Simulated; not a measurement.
# Charge state −1 of V_F in BaLiF3 (Pm-3m), part 2 of 2

Aim: the structure, spin and electronic states of V_F in BaLiF3 (Pm-3m) with charge −1. The model is a cell of 80 host atoms with 1 F taken out.

Plane-wave PAW DFT, LDA; relaxation and single points of a defect supercell at fixed charge in a uniform background.

So far: Starting point; Geometry, LDA.

### 3. Levels and charges at this geometry

Level of this step: plane-wave PAW DFT, LDA; single point of a charged defect supercell on the structure relaxed with LDA.

This run also reports how far each state near the gap is spread.

File qm1.point/input.yaml:

```yaml
crystal:
  checkpoint: "../qm1.relax.run"
  host: checkpoint
total_charge: -1
basis:
  ecutwfc: 420
  xc_grid: 2
hamiltonian:
  xc: lda
kpoints:
  mp_grid: { grid: [1, 1, 1], shift: [0.25, 0.25, 0.25] }
scf:
  occupations: { method: fixed }
  max_iter: 80
output:
  forces: true
  eigenvalues: true
  charged_corrections:
    epsilon: 2.74
    static_epsilon: 12.77
    defect_position: [0.5, 0.25, 0.75]
  eigenstates: { localisation: true }
  populations: true
  band_densities: [{ bands: [v1, v1] }, { bands: [c1, c1] }]
  write_density: true
  write_potential: true
  volumetric_format: npy
  elf: true
checkpoint:
  write: "../qm1.point.run"
  compress: false
  write_wavefunctions: false
  write_every: 100000
```

The run is started by

```sh
$ dft run input.yaml --threads 4 --pin off --max-ram 6594MiB --backend cpu --events-out ev --progress --plain --runs-dir out
```

Numbers of over 12 decimals in the logs are rounded to 6 here.

Output:

```text
[...]
crystal.checkpoint: the structure is that of <dir>, a `relax` run, at its step 6: its result, under lda at a charge of -1 e; 79 atoms read, 0 with a starting moment; no density is read with it (checkpoint.read); crystal.structure_sha256 for this input is
[...]
Crystal: 79 atoms, lattice volume = 940.364 Å³
Basis set: ecut = 420 eV, 18421 PW (Γ), exchange–correlation on 150×150×150 points (8 copies of the dense FFT grid, shifted against one another)
Bands: 348, of which v1, the nominal top of the filled ones, is band 269 counted from 1 (268 counted from 0)
Symmetry: 1 space group operations
[...]
k-points: 1
[...]
SCF iter   1: F=—  HF=-133147.654783 eV  |F-HF|=—  |Δ(HF+E_count)|=         —  Δρ=2.82e-2  dr2=8.62e0  ethr=1.77e-3  ⟨swp⟩=5.0  Hψ=1144  notcnv=0  defer=77
[...]
SCF iter  11: F=-133144.966088 eV  HF=-133144.966088 eV  |F-HF|=1.02e-8  |Δ(HF+E_count)|=   7.98e-8  Δρ=1.48e-6  dr2=1.53e-8  ethr=1.86e-11  ⟨swp⟩=6.0  Hψ=2201  notcnv=0
SCF 1 converged in 11 iterations: F = -133144.966088 eV  dr2 = 1.53e-8
[...]
SCF converged after 11 iterations
Free energy (F): -133144.966088 eV
[...]
Internal energy: -133144.966088 eV  (E = F + TS)
E sigma→0 (E₀):  -133144.966088 eV
Fermi energy:    11.629812 eV
[...]
--- Forces (eV/Å), atoms counted from 1 ---
  atom   1  Ba    -0.00034443    -0.00088054     0.00169035
  atom   2  Ba     0.00026316     0.00034136     0.00003051
  [... 5 atoms left out ...]
  atom   8  F      0.00040134     0.00085142     0.00043965
  [... 3 atoms left out ...]
  atom  12  Ba    -0.00056740    -0.00134369    -0.00183999
  [... 1 atom left out ...]
  atom  14  Li     0.00004947    -0.00003383     0.00010461
  [... 25 atoms left out ...]
  atom  40  F      0.00042448     0.00063218     0.00065461
  atom  41  Ba    -0.00070058    -0.00219852     0.00260628
  [... 10 atoms left out ...]
  atom  52  Ba     0.00038962     0.00231066     0.00226292
  atom  53  Li     0.00015856    -0.00015228     0.00000815
  [... 4 atoms left out ...]
  atom  58  F     -0.00051321     0.00068350     0.00118874
  [... 11 atoms left out ...]
  atom  70  Ba     0.00007587     0.00171594    -0.00178552
  [... 5 atoms left out ...]
  atom  76  F      0.00008280    -0.00080333    -0.00090334
  [... 3 atoms left out ...]
  max |Σ_I F_I| component: 2.15e-6 eV/Å
--- Charged-cell corrections in eV (Makov–Payne, q = -1.000 e, ε = 2.740 of the electrons, 12.770 with the ions) ---
[...]
E_corr1          = +0.774662  (monopole, q²α_M/2εL)
  F Makov-Payne    = n/a  (the rows are of the electrons' constant alone; dft place-levels tells what screens the charge)
[...]
--- Band table (eV) ---
[...]
--- Löwdin populations: 79 sites ---
  site symbol       q [e]
     0     Ba      8.1504
     1     Ba      8.1542
  [... 5 atoms left out ...]
     7      F      7.7452
  [... 3 atoms left out ...]
    11     Ba      8.1951
  [... 1 atom left out ...]
    13     Li      2.4304
  [... 25 atoms left out ...]
    39      F      7.7452
    40     Ba      8.2007
  [... 10 atoms left out ...]
    51     Ba      8.1951
    52     Li      2.4304
  [... 4 atoms left out ...]
    57      F      7.7449
  [... 11 atoms left out ...]
    69     Ba      8.2007
  [... 5 atoms left out ...]
    75      F      7.7449
  [... 3 atoms left out ...]
  spilling = 0.011368 (of n_electrons = 538.000000)
--- Band densities, each state counted as filled ---
  window                                       electrons  max residual (eV)  cut levels
  bands: [v1, v1]                               2.000000             1.3e-9           0
  bands: [c1, c1]                               2.000000             6.0e-5           0
```

The job ended after 42 s (4 threads of Arm Neoverse V1, shared host; peak memory 1.9 GiB; 2.7 min of CPU time).

The column dr2 measures how far the density is from self-consistency, as an energy; F and HF (Harris–Foulkes) agree once it is small.

From eigenstates.tsv, first k-point; energies on the run's zero. The participation number counts the atoms that a state is spread over, of 79; bands count from 0.

```csv
spin,band,energy (eV),occupation,participation,largest share on,share
both,263,5.138,2.00,41.1,F5,0.04
both,264,5.160,2.00,45.7,F64,0.03
both,265,5.168,2.00,36.8,F15,0.06
both,266,5.262,2.00,47.9,F15,0.04
both,267,5.262,2.00,49.5,F64,0.03
both,268,11.630,2.00,13.0,Li14,0.14
both,269,12.211,0.00,45.0,Ba1,0.03
both,270,12.369,0.00,45.5,Li14,0.04
both,271,13.440,0.00,28.5,Ba12,0.10
both,272,13.454,0.00,33.2,Ba52,0.07
both,273,13.530,0.00,37.1,Ba61,0.07
```

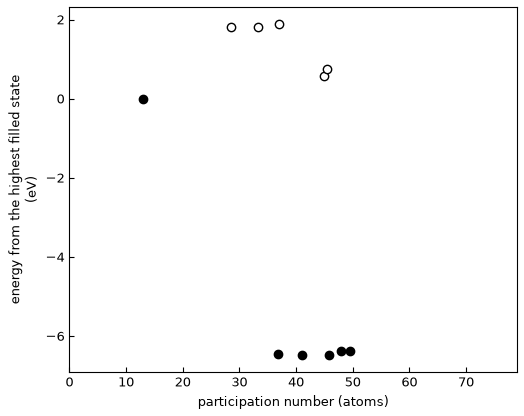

States next to the filling edge at the first k-point: energy against spread. Filled marks are occupied, open marks empty.

Under LDA at one point at (¼, ¼, ¼), the highest filled state is spread over 13 of 79 atoms, and the lowest empty one, 0.58 eV above it, is spread over 45 of 79 atoms.

Löwdin populations of the atoms near the centre, and their excess over far atoms of the same element, which can also hold differences between inequivalent host sites (the log counts sites from 0):

```csv
atom,distance from the centre (Å),electrons,excess
Li14,1.93,2.430,0.113
Li53,1.93,2.430,0.113
Ba12,2.70,8.195,0.045
Ba70,2.70,8.201,0.050
Ba52,2.71,8.195,0.045
Ba41,2.71,8.201,0.050
F40,2.78,7.745,0.003
F76,2.78,7.745,0.003
```

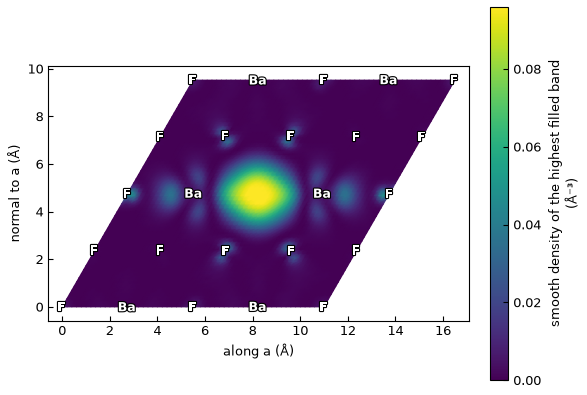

Smooth density of the highest filled band in the ac plane at fractional y = 0.250, through the centre, with atoms of Ba and F within 0.45 Å of it.

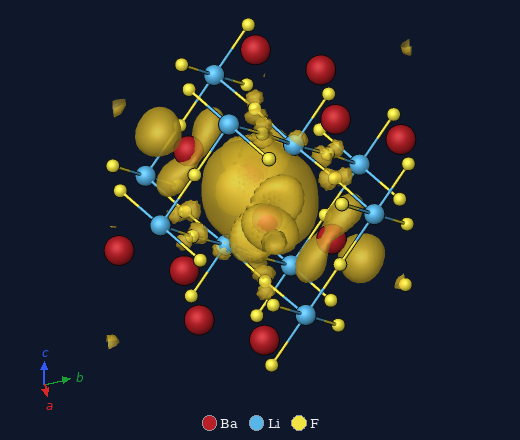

Surface of smooth density of the highest filled band = 0.0079 Å⁻³, which holds about 70 % of the integral of its size. Atoms within 5.5 Å of the centre are drawn.

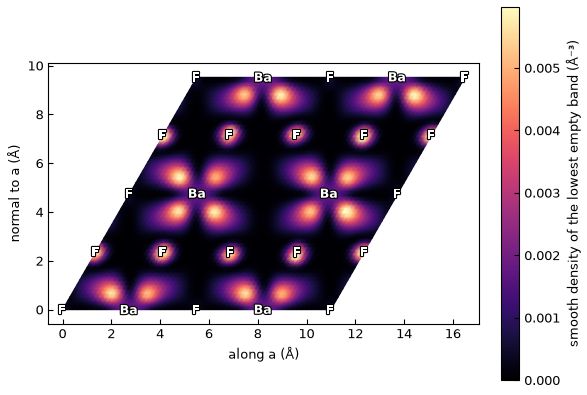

Smooth density of the lowest empty band in the ac plane at fractional y = 0.250, through the centre, with atoms of Ba and F within 0.45 Å of it.

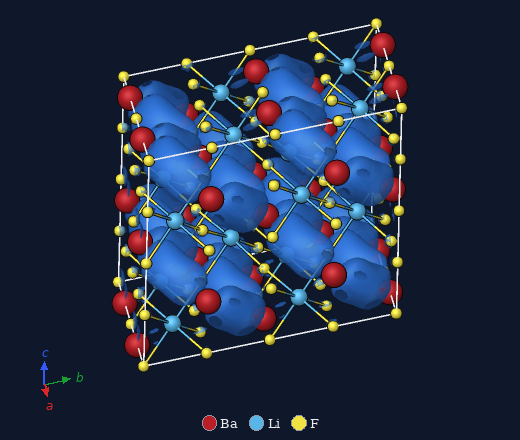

Surface of smooth density of the lowest empty band = 0.0045 Å⁻³, which holds about 70 % of the integral of its size.

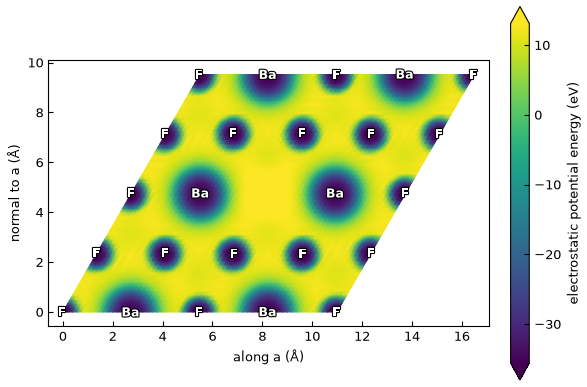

Electrostatic potential energy in the ac plane at fractional y = 0.250, through the centre, with atoms of Ba and F within 0.45 Å of it. With pseudopotentials it is smooth inside the atoms' cores, unlike the true potential.

From the caveats of place-levels on the LDA run of this state at one point at (¼, ¼, ¼), each cut to its opening words:

- charge −1: how wide its charge is, is not read beside other atoms or cores, and a band state would take no correction

### 4. Outcome

| Quantity | Value |
| --- | --- |
| charge | −1 |
| total moment | none, the run has no spin polarisation |
| energy gained in the first finished relaxation of this state as set up | 1.11 eV, from the randomly displaced start |
| largest displacement from the ideal sites | 0.05 Å |
| atoms nearest to the centre | Li 1.93, Li 1.93, Ba 2.70, Ba 2.70, Ba 2.71, Ba 2.71 Å |
| correction by place-levels, image charge and alignment (LDA) | 0.24 eV |
| highest filled state at the first k-point | spread over 13 of 79 atoms |
| lowest empty state at the first k-point | 0.58 eV above it, spread over 45 of 79 atoms |

What this shows: At charge −1 the cell relaxes by 1.11 eV from its start (a figure that depends in part on that start) in its first finished relaxation; after the last one (LDA) atoms stand up to 0.05 Å from the ideal sites; at the first k-point the highest filled state is spread over 13 of 79 atoms and the lowest empty one lies 0.58 eV above it. place-levels (LDA) holds charge −1 at 0 μB, and puts (0/−1) at 6.56 eV above the valence top, with a gap of 6.66 eV. The energy fell by 1.107 eV from the randomly displaced start; against the sites as typed, Ba52 ends farthest off, by 0.05 Å, once the mean shift is taken out. Filled and empty levels lie under 1 eV apart, and no spin-polarised run was made, so a triplet could lie lower. Keep in mind: one k-point off the zone centre stands for the whole zone; LDA makes the gap too small and tends to spread out bound carriers; spin–orbit coupling, which can matter with heavy atoms, is left out.

[Logs are printed without paths, hosts, clocks, repeated set-up lines and the standing remarks that a program may print on its own settings, such as how far it seeks lower states.]

[Hosts, paths, dates, database ids (printed as entryN), source tags and the programs' standing remarks are cut or masked in the printed files.]

[A defect's name tells the site on which it was built; relaxed atoms can leave that site.]

[For some hosts the program warned that the k-mesh of the response run may be too coarse for force constants and the static dielectric constant; such warnings are not shown here.]
